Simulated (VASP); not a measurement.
# PbF₂: electron bands

Fluorocronite (PbF₂) in the cubic space group Fm3̄m; a = 6.094 Å. The plot shows bands calculated in VASP with the LDA functional (7 × 7 × 7 k-points). Zero is the top of the valence band.

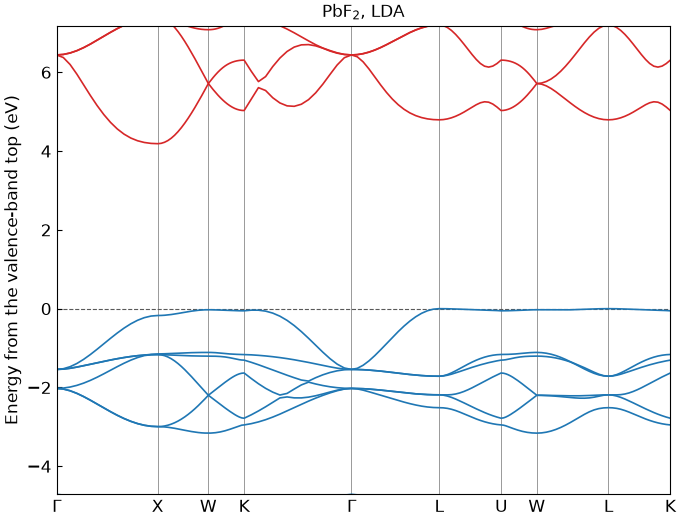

On the lines shown, the highest filled state is at L, the lowest empty one at X. That makes an indirect gap of 4.19 eV. Vertical transitions start at 4.36 eV, at X. The uppermost set of filled bands, six in number, spans 3.2 eV on these lines. LDA as a rule gives too small a gap, so the measured one is probably larger. Spin–orbit coupling is left out; with Pb in the crystal it would split and shift some of these bands, gaps included.

```
point  highest filled (eV)  lowest empty (eV)  difference (eV)
    Γ                −1.54               6.44             7.98
    X                −0.17               4.19             4.36
    W                −0.03               5.71             5.74
    K                −0.05               5.03             5.08
    L                 0.00               4.79             4.79
    U                −0.05               5.03             5.08
```

Run time: 27 s on 4 MPI ranks of Intel Xeon Platinum 8259CL at 2.50GHz (Skylake/Cascade Lake), shared host (VASP, SCF and bands, LDA, PbF2, 3 atoms, k-mesh 7×7×7, cutoff 520 eV).
